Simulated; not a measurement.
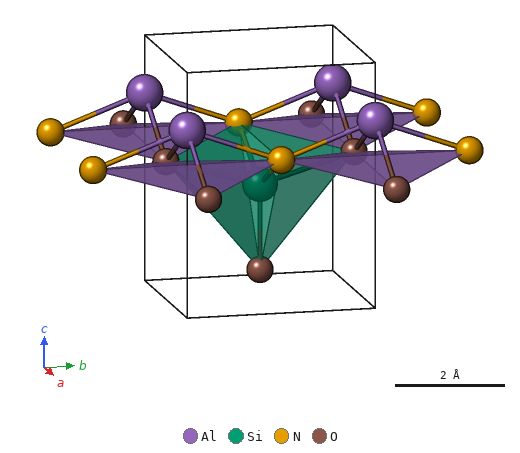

*The structure as given in the input (polyhedral view of the cell of the calculation, seen slightly off an axis; polyhedra are completed across the faces of the cell). An atom can appear more than once, as a periodic image.*

**Single-point calculation of AlSiNO₂**

AlSiNO₂ (Pmm2, 5 atoms in the cell), computed with DFT, PBE, plane waves, PAW, no spin polarisation.

The structure was made by a generator, so it may or may not be a known phase.

## Input
```yaml
crystal:
  lattice:
    - [3.3090148539, 0.0, 0.0]
    - [0.0, 3.5638455579, 0.0]
    - [0.0, 0.0, 4.6259524806]
  atoms:
    - { symbol: Al, position: [0.0, 0.0, 0.7648171335] }
    - { symbol: Si, position: [0.5, 0.5, 0.4490012149] }
    - { symbol: "N", position: [0.0, 0.5, 0.6237539719] }
    - { symbol: O, position: [0.5, 0.0, 0.5608900494] }
    - { symbol: O, position: [0.5, 0.5, 0.1015366203] }
  symmetry: { detect: false }
basis:
  ecutwfc: 420
kpoints:
  mp_grid: { grid: [8, 8, 6] }
hamiltonian:
  xc: pbe
scf:
  occupations: { method: gaussian, width: 0.02 }
  convergence: { dr2_threshold: 1.0e-08 }
output:
  forces: true
  eigenvalues: true
  stress: true
```

Run on 1 thread of Intel Xeon @ 2.50GHz (Skylake/Cascade Lake), 189 GiB of memory available, shared host.

Run as:
```bash
dft run input.yaml --threads 1 --pin off --max-ram 2560MiB --backend cpu --events-out ev --progress --plain --runs-dir out
```

## What the program printed
```
Warning: output.stress: scf.convergence.dr2_threshold = 1e-8 eV is looser than the 5e-10 eV advised for a printed stress (1e-10 eV for each atom of the cell: 5). What an SCF threshold leaves in a stress goes as its square root, and in the free energy as the threshold itself, and one threshold admits the most on a small cell: of the crystals measured, under no hybrid functional and no lock of the moments, on runs that ended without the residual-converged pass, on stresses that held no estimate of that error, the worst erred by over 100 MPa in a component at 1e-7 eV an atom and by under 5 at 1e-10. Set scf.convergence.dr2_threshold to 5e-10 eV or tighter. The threshold is an SCF's pass mark: one that does not reach it within its budget of iterations ends unconverged, or closes short of it on a stop that the run arms, and scf.convergence.dr2_threshold's page says what that costs each kind of run
Engine: dft, x86_64-unknown-linux-gnu
Pseudopotentials: kind: paw
Pseudopotential: Al, paw, valence charge 3, recommended cutoff 420 eV (normal), Al.paw
Pseudopotential: Si, paw, valence charge 4, recommended cutoff 420 eV (normal), Si.paw
Pseudopotential: N, paw, valence charge 5, recommended cutoff 420 eV (normal), N.paw
Pseudopotential: O, paw, valence charge 6, recommended cutoff 420 eV (normal), O.paw
Functional definition: PBE
  parameter kappa = 0.804
  parameter beta = 0.06672455060314922
  exchange = pbe_x(kappa = kappa, mu = beta*pi^2/3)
  correlation = pbe_c(beta = beta)
Crystal: 5 atoms, lattice volume = 54.553 Å³
Basis set: ecut = 420 eV, 1075 PW (Γ), exchange–correlation on 48×48×64 points (8 copies of the dense FFT grid, shifted against one another)
Bands: 17, of which v1, the nominal top of the filled ones, is band 12 counted from 1 (11 counted from 0)
Symmetry: 1 space group operations
k-points: 196 of 384 (time reversal used)
Non-local potential: Al, projectors of the file, l = 0: 2, l = 1: 2, l = 2: 1
Non-local potential: Si, projectors of the file, l = 0: 2, l = 1: 2, l = 2: 2
Non-local potential: N, projectors of the file, l = 0: 2, l = 1: 2, l = 2: 1
Non-local potential: O, projectors of the file, l = 0: 2, l = 1: 2, l = 2: 1
PAW form: soft (Blöchl's): semilocal exchange-correlation on the pseudo side does not see the compensation charge
PAW one-centre angular grid: Al, 110 points (default); XC on 64 Gauss nodes
PAW one-centre angular grid: Si, 110 points (default); XC on 64 Gauss nodes
PAW one-centre angular grid: N, 110 points (default); XC on 64 Gauss nodes
PAW one-centre angular grid: O, 110 points (default); XC on 64 Gauss nodes
Initial density: superposition of atomic densities (neutral atoms: chi_scale 0, normalization atom), corrected by the library's trained network
Initial wavefunctions: pseudopotential atomic-orbital guess
Functional: x = pbe(κ = 0.804, μ = 0.2195149727645171), c = pbe(β = 0.06672455060314922)
SCF iter   1: F=—  HF=-2695.212590 eV  |F-HF|=—  |Δ(HF+E_count)|=         —  Δρ=4.95e-3  dr2=1.39e-2  ethr=1.77e-3  ⟨swp⟩=6.5  Hψ=20936  notcnv=0
preconditioner: auto → none  [insulator: Δε(μ)=1.412 eV  Ē_g=14.313 eV  σ=0.020 eV  W_gap=1.00  n_scr=14 (ndim 8)  ℏωp=24.6 eV  f_vac=0.012  D(μ)=0.00/eV (n_scr^D=0)  ε∞_Penn≈4.0]
SCF iter   2: F=—  HF=-2695.212905 eV  |F-HF|=—  |Δ(HF+E_count)|=   3.15e-4  Δρ=3.63e-3  dr2=5.38e-3  ethr=5.78e-5  ⟨swp⟩=3.4  Hψ=8015  notcnv=0  defer=196
SCF iter   3: F=—  HF=-2695.212738 eV  |F-HF|=—  |Δ(HF+E_count)|=   1.67e-4  Δρ=1.90e-3  dr2=1.76e-3  ethr=2.24e-5  ⟨swp⟩=2.2  Hψ=6071  notcnv=0
automatic band count: iteration 3 solves 16 bands in place of 17: the levels show a gap, and the empty bands left out lie too high to hold charge; the band table lists the bands solved (type scf.n_extra_bands for more)
SCF iter   4: F=—  HF=-2695.212832 eV  |F-HF|=—  |Δ(HF+E_count)|=   9.45e-5  Δρ=6.96e-4  dr2=2.34e-4  ethr=7.32e-6  ⟨swp⟩=2.2  Hψ=4877  notcnv=0
SCF iter   5: F=—  HF=-2695.212906 eV  |F-HF|=—  |Δ(HF+E_count)|=   7.39e-5  Δρ=2.13e-4  dr2=1.89e-5  ethr=9.73e-7  ⟨swp⟩=2.0  Hψ=4637  notcnv=0
SCF iter   6: F=—  HF=-2695.212666 eV  |F-HF|=—  |Δ(HF+E_count)|=   2.40e-4  Δρ=6.63e-5  dr2=1.89e-6  ethr=7.86e-8  ⟨swp⟩=2.2  Hψ=4970  notcnv=0
SCF iter   7: F=—  HF=-2695.212667 eV  |F-HF|=—  |Δ(HF+E_count)|=   6.82e-7  Δρ=2.35e-5  dr2=2.02e-7  ethr=7.90e-9  ⟨swp⟩=2.0  Hψ=5012  notcnv=0
SCF iter   8: F=—  HF=-2695.212667 eV  |F-HF|=—  |Δ(HF+E_count)|=   1.84e-7  Δρ=5.64e-6  dr2=1.11e-8  ethr=8.43e-10  ⟨swp⟩=2.1  Hψ=4757  notcnv=0
SCF iter   9: F=-2695.212667 eV  HF=-2695.212667 eV  |F-HF|=9.95e-10  |Δ(HF+E_count)|=   1.96e-8  Δρ=1.23e-6  dr2=5.79e-10  ethr=4.17e-11  ⟨swp⟩=5.0  Hψ=11405  notcnv=0
SCF 1 converged in 9 iterations: F = -2695.212667 eV  dr2 = 5.79e-10
  greatest PAW one-centre occupation: 0.867 electrons in one spin orbital (limit 2), on the O atom at site 4 (counted from 0), in its partial waves of l = 0
```

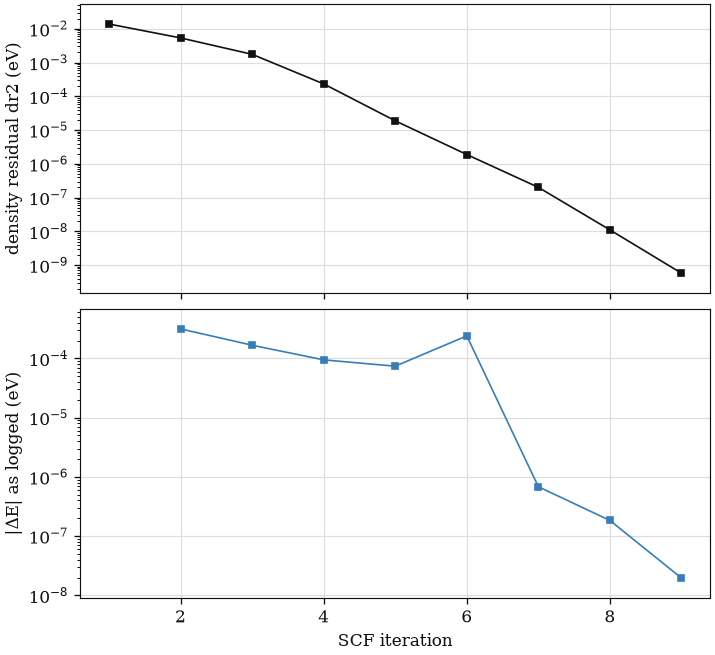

*Convergence of the self-consistent field: density residual dr2 and size of the energy change against the SCF iteration.*

The residual falls at every step.

```
SCF converged after 9 iterations
Free energy (F): -2695.212667 eV
Harris-Foulkes:  -2695.212667 eV  (|F-HF|=9.95e-10)
Internal energy: -2695.212667 eV  (E = F + TS)
E sigma→0 (E₀):  -2695.212667 eV
Fermi energy:    7.300769 eV
--- Per-component energies (eV) ---
  E_band       = -11.274252
  E_kinetic    = 559.755524
  E_local      = -1152.171188  (includes V_loc(G=0)·N_el)
  E_nonlocal   = 173.821860
  E_hartree    = 425.177888
  E_xc         = -306.102161
  E_vxc        = -345.301425  (∫ρ·V_xc dr)
  E_paw        = -1424.329906  (= ΣΔE_a)
  E_vpaw       = -97.739720  (= ΣTr[D̂ρ^β])
  E_aug_tail   = 0.005049  (compensation charges beyond the density's cutoff)
  E_ewald      = -971.369733
  E_smearing   = -0.000000  (= −TS)
  E_closure    = -0.000000  (closes the sum)
  Σ components = -2695.212667   (vs F -2695.212667, Δ=0.00e0)
--- Forces (eV/Å), atoms counted from 1 ---
  atom   1  Al     0.00000001    -0.00000000     0.00021333
  atom   2  Si    -0.00000004     0.00000000     0.00858431
  atom   3  N      0.00000008     0.00000001    -0.00171262
  atom   4  O     -0.00000002    -0.00000002     0.00050265
  atom   5  O     -0.00000001     0.00000000    -0.00758204
  max |Σ_I F_I| component: 5.64e-6 eV/Å
--- Stress (GPa, compression-positive) ---
        0.009198      -0.000000       0.000000
        0.000000       0.019768      -0.000000
        0.000000      -0.000000       0.044600
  P = ⅓ Tr σ = 0.0245 GPa (0.245 kbar)
--- Band table (eV; the first three rows and the last of 196) ---
  k-point 0: bands = ["-13.8579", "-10.4430", "-7.1148", "-1.1364", "-0.4130", "0.1376", "3.7289", "4.8048", "5.3292", "5.4242", "5.6881", "5.9686", "7.9871", "10.1251", "15.1517", "15.2198"]
  k-point 1: bands = ["-13.8376", "-10.4755", "-7.1538", "-1.1209", "-0.1873", "0.1523", "3.5757", "4.8367", "5.0852", "5.3097", "5.6058", "5.8615", "8.4158", "10.3327", "14.6820", "15.4557"]
  k-point 2: bands = ["-13.7957", "-10.5423", "-7.2269", "-1.0889", "0.1820", "0.3557", "3.1119", "4.8114", "4.8351", "4.9263", "5.6264", "5.7343", "9.2204", "10.6727", "13.7895", "15.9907"]
  k-point 195: bands = ["-12.8923", "-10.3620", "-7.4557", "-3.6019", "-1.4888", "1.2904", "2.5040", "3.6558", "5.3342", "5.4319", "5.9926", "6.6144", "8.9923", "12.9538", "13.3015", "15.8408"]
```

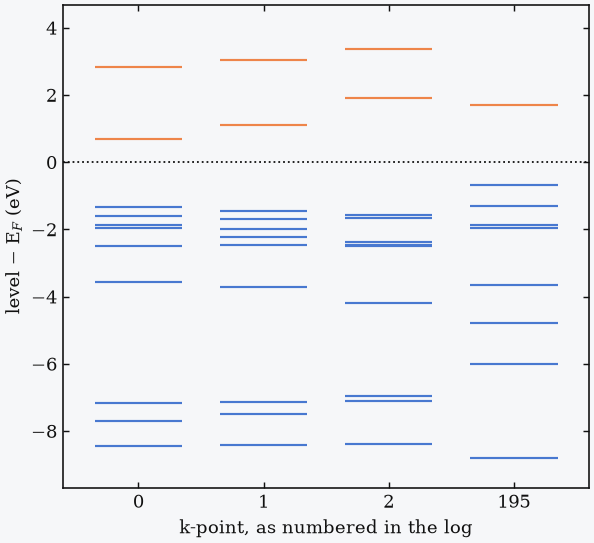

*Kohn–Sham levels near the Fermi level (dotted) at the few k-points that the log prints; levels within 0.02 eV of each other stand side by side.*

Among these points the highest filled and lowest empty levels are 1.37 eV apart, which is the gap on the mesh.

## Key numbers

```csv
quantity,value
outcome,converged
space group (tolerance 0.01 Å),Pmm2 (25)
electrons treated,24
free energy,−2695.2127 eV
Fermi energy,7.301 eV
gap on the k-point mesh,1.37 eV
pressure,0.02 GPa
largest force (length of the vector),0.009 eV/Å
wall time,32 s
peak memory,0.48 GiB
```

## Notes

Settings chosen away from the usual ones: crystal.symmetry set to {"detect": false}; scf.convergence.dr2_threshold set to 1e-08. Warnings of the run: the SCF threshold is looser than advised for the printed stress.
